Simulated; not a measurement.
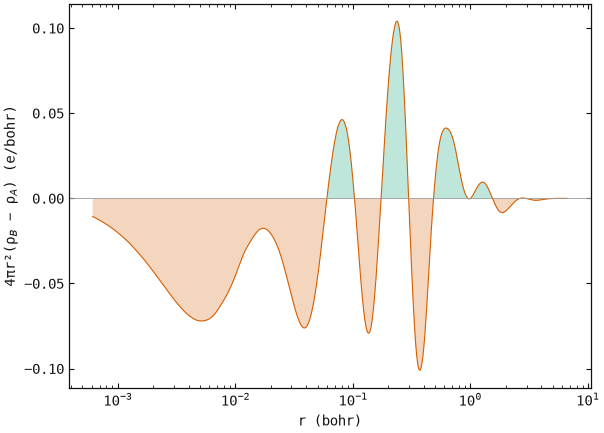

Pb³⁺ (Z = 82, 79 electrons) in [Xe] 4f14 5d10 6s1 (high spin) was computed by two methods: AM05; Wu-Cohen GGA. Both runs are scalar-relativistic, spin-polarised and spherical. Computed with the in-house radial solver.

The plot shows the radial density of run B less that of run A; on the logarithmic r axis, areas aren't charges.

A is Wu-Cohen GGA and B is AM05.

**How do the two densities differ?**

B holds 0.024 electrons more than A where the difference is positive (most at r = 0.24 bohr) and as many fewer where it is negative (most at r = 0.37 bohr), out of 79 electrons.

Of two timed runs behind this, the shorter took 0.32 s of wall time and the longer 0.35 s, on one thread (processor not recorded).
